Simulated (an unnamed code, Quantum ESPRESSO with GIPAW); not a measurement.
**43Ca and 35Cl NMR of CaCl2, calculated**

Aim: the magnetic shielding of every site in CaCl2.

Main program and level: Quantum ESPRESSO with GIPAW 8.0dev (patched build); DFT, PBE, plane-wave PAW (pslibrary 1.0.0 recipes), scalar-relativistic, GIPAW; a patched development version of the program.

### Step 1. The starting structure

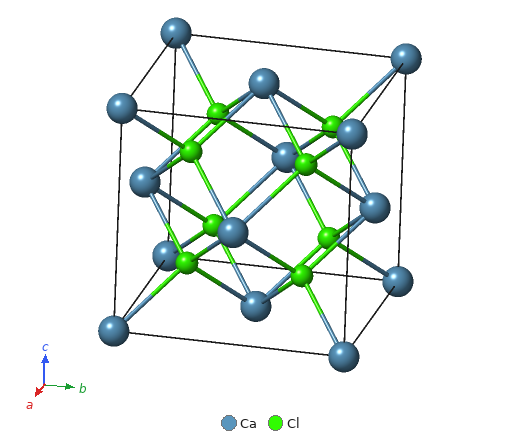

Start, viewed slightly off an axis; calcium blue, chlorine green. This picture shows the conventional cell, with its axes. Some periodic images of atoms are drawn too.

The cell is a computed entry of the Materials Project; it need not be the form that is stable at ambient conditions.

A relaxation of the atoms beforehand (unnamed code) moved none by more than 0.003 Å.

### Step 2. Self-consistent run

GIPAW is a response on top of the ground state, so the wavefunctions come first. Their errors pass straight into the induced current, hence the tight threshold. No empty states are asked for: the response is solved without them. The mesh has a spacing of 0.41 Å⁻¹ at most. The PAW files were made with ld1.x from the pslibrary 1.0.0 recipes, with GIPAW reconstruction switched on.

scf.in reads:

```
&control
  calculation = 'scf'
  prefix = 'x'
  outdir = './tmp/'
  pseudo_dir = './'
/
&system
  ibrav = 0
  nat = 3
  ntyp = 2
  ecutwfc = 55
  ecutrho = 330
  nbnd = 12
/
&electrons
  conv_thr = 1.0d-10
  mixing_beta = 0.7
  electron_maxstep = 100
/
ATOMIC_SPECIES
  Ca 40.078 Ca.pbe-spn-kjpaw_psl.1.0.0-gipaw.UPF
  Cl 35.450 Cl.pbe-n-kjpaw_psl.1.0.0-gipaw.UPF
CELL_PARAMETERS angstrom
  0.00000000 3.35497126 3.35497126
  3.35497126 0.00000000 3.35497126
  3.35497126 3.35497126 0.00000000
ATOMIC_POSITIONS crystal
  Ca 0.00000000 0.00000000 0.00000000
  Cl 0.75000000 0.75000000 0.75000000
  Cl 0.25000000 0.25000000 0.25000000
K_POINTS automatic
  4 4 4 0 0 0
```

The run is started by

```bash
mpirun -np 2 pw.x -nk 2 -in scf.in > scf.out
```

Log:

```text
using ibrav=0 with symmetry is DISCOURAGED, use correct ibrav instead

     bravais-lattice index     =            0
     lattice parameter (alat)  =       8.9661  a.u.
     unit-cell volume          =     509.6746 (a.u.)^3
     number of atoms/cell      =            3
     number of atomic types    =            2
     number of electrons       =        24.00
     number of Kohn-Sham states=           12
     kinetic-energy cutoff     =      55.0000  Ry
     charge density cutoff     =     330.0000  Ry
     scf convergence threshold =      1.0E-10
     mixing beta               =       0.7000
     number of iterations used =            8  plain     mixing
     Exchange-correlation= SLA-PW-PBX-PBC
                           (   1   4   3   4   0   0   0)
[...]
Ca               10.00    40.07800     Ca( 1.00)
     Cl                7.00    35.45000     Cl( 1.00)

     48 Sym. Ops., with inversion, found
[...]
number of k points=     8
[...]
Dense  grid:    51445 G-vectors     FFT dimensions: (  54,  54,  54)

     Smooth grid:    27941 G-vectors     FFT dimensions: (  45,  45,  45)

     Check: negative core charge=   -0.000002

     Initial potential from superposition of free atoms

     starting charge      23.9951, renormalised to      24.0000
     Starting wfcs are   16 randomized atomic wfcs

     Self-consistent Calculation

     iteration #  1     ecut=    55.00 Ry     beta= 0.70
     Davidson diagonalization with overlap
     ethr =  1.00E-02,  avg # of iterations =  1.5

     Threshold (ethr) on eigenvalues was too large:
     Diagonalizing with lowered threshold

     Davidson diagonalization with overlap
     ethr =  4.95E-04,  avg # of iterations =  4.4

     total energy              =    -292.65637885 Ry
     estimated scf accuracy    <       0.08738704 Ry

     iteration #  2     ecut=    55.00 Ry     beta= 0.70
     Davidson diagonalization with overlap
     ethr =  3.64E-04,  avg # of iterations =  4.8

     total energy              =    -292.69266548 Ry
     estimated scf accuracy    <       0.02284856 Ry

     iteration #  3     ecut=    55.00 Ry     beta= 0.70
[...]
total energy              =    -292.69575210 Ry
     estimated scf accuracy    <       0.00189787 Ry

[...]
total energy              =    -292.69844649 Ry
[...]
iteration # 15     ecut=    55.00 Ry     beta= 0.70
     Davidson diagonalization with overlap
     ethr =  1.05E-11,  avg # of iterations =  6.2

     total energy              =    -292.69844650 Ry
     estimated scf accuracy    <          5.9E-10 Ry

     iteration # 16     ecut=    55.00 Ry     beta= 0.70
     Davidson diagonalization with overlap
     ethr =  2.48E-12,  avg # of iterations =  3.1

     End of self-consistent calculation
     [one-electron energies left out]

!    total energy              =    -292.69844650 Ry
     total all-electron energy =     -3207.306628 Ry
     estimated scf accuracy    <          4.9E-11 Ry

     The total energy is the sum of the following terms:
     one-electron contribution =     -39.22011492 Ry
     hartree contribution      =      29.06008710 Ry
     xc contribution           =     -33.94061573 Ry
     ewald contribution        =     -97.72422020 Ry
     one-center paw contrib.   =    -150.87358275 Ry

     convergence has been achieved in  16 iterations
[...]
JOB DONE.
```

It took 52 s on 2 MPI ranks of Arm Neoverse N1, shared host; peak memory 0.31 GiB; 1.7 min of CPU time.

It converged in 16 cycles to an estimated accuracy of 5e-11 Ry, on 8 irreducible k-points.

### Step 3. Shieldings

The job finds the current that a weak uniform field induces (applied as a long wave, q_gipaw) and the field that this current makes at each nucleus. On atoms with p or d valence electrons much of the paramagnetic part arises close to the nucleus, where the PAW partial waves rebuild the true states. pawproj makes the reconstruction use the PAW data sets' own projectors.

nmr.in reads:

```
&inputgipaw
  job = 'nmr'
  prefix = 'x'
  tmp_dir = './tmp/'
  restart_mode = 'from_scratch'
  verbosity = 'low'
  q_gipaw = 0.01
  spline_ps = .true.
  conv_threshold = 1.0d-14
  use_nmr_macroscopic_shape = .true.
  pawproj(1) = .true.
  pawproj(2) = .true.
/
```

The run is started by

```bash
mpirun -np 2 gipaw.x -nk 2 -in nmr.in > nmr.out
```

Log:

```text
[banner, memory and clock lines left out]
[a note of our patched build left out]

     Parallelizing q-star over 1 images

     IMPORTANT: XC functional enforced from input :
     Exchange-correlation= PBE
                           (   1   4   3   4   0   0   0)
     Any further DFT definition will be discarded
     Please, verify this is what you really want

     Check: negative core charge=   -0.000002
[...]
projs nearly linearly dependent: l=0  n1,n2= 1, 2  s=  0.99170024
[...]
alpha_pv=     78.3227 eV

     spline_ps is .false., expect some extrapolation errors

     q-space interpolation up to    66.00 Rydberg

     GIPAW job: nmr
     NMR macroscopic correction: yes
             0.6667          0.0000          0.0000
             0.0000          0.6667          0.0000
             0.0000          0.0000          0.6667
[...]
Computing the magnetic susceptibility     isolve=0    ethr=  0.1000E-13
     Starting from scratch
     k-point #    1 of     4      pool #  1    cpu time:       3.7
[...]
End of magnetic susceptibility calculation

     f-sum rule (1st term):
           -25.7614         -0.0000         -0.0000
            -0.0000        -25.7614         -0.0000
            -0.0000         -0.0000        -25.7614

     f-sum rule (2nd term):
            -0.5688         -0.0000         -0.0000
            -0.0000         -0.5688          0.0000
             0.0000          0.0000         -0.5688

     f-sum rule (should be   -26.3280):
           -26.3302         -0.0000         -0.0000
            -0.0000        -26.3302         -0.0000
            -0.0000         -0.0000        -26.3302

[... susceptibilities left out ...]
     Contributions to the NMR chemical shifts: -------------------------------

     Macroscopic shape contribution in ppm:                    9.04
             9.0414          0.0000          0.0000
             0.0000          9.0414          0.0000
             0.0000          0.0000          9.0414

     Core contribution in ppm:

     Atom  1  Ca  pos: (  0.000000  0.000000  0.000000)  core sigma:        1265.05
     Atom  2  Cl  pos: (  1.060660  1.060660  1.060660)  core sigma:        1050.85
     Atom  3  Cl  pos: (  0.353553  0.353553  0.353553)  core sigma:        1050.85

     Bare contribution in ppm:

     Atom  1  Ca  pos: (  0.000000  0.000000  0.000000)  bare sigma:          97.58
[...]
Atom  2  Cl  pos: (  1.060660  1.060660  1.060660)  bare sigma:          56.93
[...]
Atom  3  Cl  pos: (  0.353553  0.353553  0.353553)  bare sigma:          56.93
[...]
Diamagnetic contribution in ppm:

     Atom  1  Ca  pos: (  0.000000  0.000000  0.000000)  dia sigma:          -4.22
[...]
Atom  2  Cl  pos: (  1.060660  1.060660  1.060660)  dia sigma:          -8.19
[...]
Atom  3  Cl  pos: (  0.353553  0.353553  0.353553)  dia sigma:          -8.19
[...]
Paramagnetic contribution in ppm:

     Atom  1  Ca  pos: (  0.000000  0.000000  0.000000)  para sigma:        -524.59
[...]
Atom  2  Cl  pos: (  1.060660  1.060660  1.060660)  para sigma:        -574.02
[...]
Atom  3  Cl  pos: (  0.353553  0.353553  0.353553)  para sigma:        -574.02
[...]
Paramagnetic US occ-occ contribution in ppm:

     Atom  1  Ca  pos: (  0.000000  0.000000  0.000000)  para_oo sigma:          -0.66
[...]
Atom  2  Cl  pos: (  1.060660  1.060660  1.060660)  para_oo sigma:           0.70
[...]
Atom  3  Cl  pos: (  0.353553  0.353553  0.353553)  para_oo sigma:           0.70
[...]
Paramagnetic US L_R Q_R contribution in ppm:

     Atom  1  Ca  pos: (  0.000000  0.000000  0.000000)  para_lq sigma:         278.47
[...]
Atom  2  Cl  pos: (  1.060660  1.060660  1.060660)  para_lq sigma:         151.98
[...]
Atom  3  Cl  pos: (  0.353553  0.353553  0.353553)  para_lq sigma:         151.98
[...]
Total NMR chemical shifts in ppm: ---------------------------------------
     (adopting the Simpson convention for anisotropy and asymmetry)-----------

     Atom  1  Ca  pos: (  0.000000  0.000000  0.000000)  Total sigma:        1120.67
          1120.6690          0.0000          0.0000
             0.0000       1120.6690          0.0000
            -0.0000          0.0000       1120.6690

     Ca      1    anisotropy:      0.00    eta:    0.0000
[...]
Atom  2  Cl  pos: (  1.060660  1.060660  1.060660)  Total sigma:         687.30
           687.3032         -0.0000         -0.0000
            -0.0000        687.3032         -0.0000
            -0.0000         -0.0000        687.3032

     Cl      2    anisotropy:     -0.00    eta:    0.0000
[...]
Atom  3  Cl  pos: (  0.353553  0.353553  0.353553)  Total sigma:         687.30
[... its tensor is left out ...]
```

It took 4.9 min on 2 MPI ranks; peak memory 0.26 GiB; 9.9 min of CPU time.

The f-sum rule is met to 0.0022 of 26.3 (0.008 %). Converged shieldings require that this miss be small, but a small miss does not prove them.

From the symmetric part of each tensor, with principal values σ11 ≤ σ22 ≤ σ33: σ_iso is their mean, the span is σ33 − σ11 and the skew 3(σ_iso − σ22)/span. (gipaw.x prints an anisotropy in another convention.)

```csv
site,atom no.,atoms in cell,σ_iso (ppm),span (ppm),skew
Ca,1,1,1112,0,-
Cl,2,2,678.3,0.0,-
```

The printed totals hold a macroscopic shape term of 9.0 ppm, which is taken off the shieldings here and below (some reference lines add a sphere's term back, as they say). It is the term of a spherical sample, from the valence susceptibility, a rough estimate, since the susceptibility converges slowly and lacks part of the PAW terms. Differences within the crystal don't depend on it, but shieldings of different compounds can't be compared to better than a few ppm without it.

Ca and Cl sit on cubic site symmetry, where the tensor must be isotropic.

How the isotropic values are made up (ppm). The core part is that of the free atom's core; bare is the current of the smooth valence states; the last two are what the PAW spheres add to the diamagnetic and the paramagnetic current:

```csv
site,core,bare,"reconstruction, dia","reconstruction, para"
Ca,1265.0,97.6,-4.2,-246.8
Cl,1050.8,56.9,-8.2,-421.3
```

The quadrupolar nuclei (43Ca and 35Cl) sit on sites where the field gradient vanishes by symmetry, so they have no quadrupolar coupling.

### Step 4. Sites, surroundings and shifts

Covalently bonded atoms count as neighbours within 1.18 times the sum of their radii. Otherwise a cation's neighbours lie within 1.2 times its shortest bond (1.3 for large cations, each anion's radius taken off where they differ), and an anion's are the cations that count it.

```csv
site,atom no.,atoms in cell,surroundings,bonds (Å),σ_iso (ppm)
Ca,1,1,CaCl8,2.905,1112
Cl,2,2,bound to Ca4,2.905,678.3
```

### Step 5. Cost against result

Each row names what was changed: another mesh tests the sampling of the zone; another functional shows how far the paramagnetic term hangs on the exchange-correlation form.

Changes of σ_iso (ppm) against the run above (PBE, cutoffs 55 and 330 Ry, mesh 4×4×4, 12 min). Times are CPU times of pw.x and gipaw.x together, on 2 MPI ranks of Arm Neoverse N1, shared host; on a shared host they are rough. A run is marked as doubtful where the f-sum miss passes 0.015 electrons, or that much for each three atoms in larger cells (with Tl, Pb, Hg, Bi or Sn a third of that, or a mesh spacing over 0.26 Å⁻¹), or where the susceptibility is unphysically large.

```csv
run,CPU time,f-sum miss,Ca,Cl
mesh 2×2×2 (marked),4.5 min,0.30,-55.8,-94.8
BLYP,12 min,0.0019,-5.8,-7.8
revPBE,12 min,0.0017,+11.7,+26.0
```

The largest move is -94.8 ppm, on Cl, from mesh 2×2×2.

### Step 6. What goes wrong with a poor setting

For contrast, the same job on a spoilt input.

scf.in: that of step 2 with these lines changed.

```diff
@@ -10,4 +10,4 @@
   ntyp = 2
-  ecutwfc = 55
-  ecutrho = 330
+  ecutwfc = 25
+  ecutrho = 280
   nbnd = 12
```

The run is started by

```bash
mpirun -np 2 pw.x -nk 2 -in scf.in > scf.out
```

This SCF reached its threshold; then the response:

nmr.in is that of step 3.

The run is started by

```bash
mpirun -np 2 gipaw.x -nk 2 -in nmr.in > nmr.out
```

Log:

```text
[banner, memory and clock lines left out]
[a note of our patched build left out]

     Parallelizing q-star over 1 images

     IMPORTANT: XC functional enforced from input :
     Exchange-correlation= PBE
                           (   1   4   3   4   0   0   0)
     Any further DFT definition will be discarded
     Please, verify this is what you really want

     Check: negative core charge=   -0.000006
[...]
projs nearly linearly dependent: l=0  n1,n2= 1, 2  s=  0.99170024
[...]
alpha_pv=     78.6815 eV

     spline_ps is .false., expect some extrapolation errors

     q-space interpolation up to    30.00 Rydberg

     GIPAW job: nmr
     NMR macroscopic correction: yes
             0.6667          0.0000          0.0000
             0.0000          0.6667          0.0000
             0.0000          0.0000          0.6667
[...]
Computing the magnetic susceptibility     isolve=0    ethr=  0.1000E-13
     Starting from scratch
     k-point #    1 of     4      pool #  1    cpu time:       3.7
[...]
Atom  2  Cl  pos: (  1.060660  1.060660  1.060660)  para_oo sigma:           0.65
[...]
Atom  3  Cl  pos: (  0.353553  0.353553  0.353553)  para_oo sigma:           0.65
[...]
Paramagnetic US L_R Q_R contribution in ppm:

     Atom  1  Ca  pos: (  0.000000  0.000000  0.000000)  para_lq sigma:         123.96
[...]
Atom  2  Cl  pos: (  1.060660  1.060660  1.060660)  para_lq sigma:         149.19
[...]
Atom  3  Cl  pos: (  0.353553  0.353553  0.353553)  para_lq sigma:         149.19
[...]
Total NMR chemical shifts in ppm: ---------------------------------------
     (adopting the Simpson convention for anisotropy and asymmetry)-----------

     Atom  1  Ca  pos: (  0.000000  0.000000  0.000000)  Total sigma:        1225.06
[...]
Ca      1    anisotropy:      0.00    eta:    0.0000
[...]
Atom  2  Cl  pos: (  1.060660  1.060660  1.060660)  Total sigma:         706.63
[...]
Cl      2    anisotropy:      0.00    eta:    0.0000
[...]
Atom  3  Cl  pos: (  0.353553  0.353553  0.353553)  Total sigma:         706.63
[...]
```

Elapsed: 53 s, on 2 MPI ranks; peak memory 0.22 GiB.

The run ends without an error, but the fault (a cutoff far too low) moves σ_iso of Ca by +104.3 ppm (both without the shape term); the f-sum rule is missed by 0.13 electrons. Its numbers are not to be used. The PAW projectors and the first-order states are not held by so few waves.

### Step 7. Results

```yaml
43ca_shielding_without_shape_term: 1112 ppm
35cl_shielding_without_shape_term: 678.3 ppm
```

What this shows: 43Ca has one site (CaCl8), with isotropic shielding 1112 ppm (shape term left out). A shift needs a reference, δ = σ_ref − σ, fixed on measured compounds; for 43Ca of this kind at this level too few were at hand, or they scattered too widely about a line, so none is given. A finer mesh and a higher cutoff were not carried through on these files. The largest change with the functional is 26.0 ppm in absolute shielding; part of that drops out once each functional has its own reference line. This build of gipaw.x prints that it is not audited and that its numbers are no references by themselves. It also reports spline_ps as false although the input sets it; why was not traced. 1 further run of this session failed or came with warnings and is not shown (1 ended with a warning from the program).

[Banner, clock, file and message-heading lines were taken out of the pw.x and gipaw.x logs.]

[Logs are printed without paths, hosts, clocks, repeated set-up lines and the standing remarks that a program may print on its own settings, such as how far it seeks lower states.]

[Hosts, paths, dates, database ids (printed as entryN), source tags and the programs' standing remarks are cut or masked in the printed files.]

[Where no reference line passes its bar on scatter, no shift is given, so a measured shift of this compound may stand uncompared.]
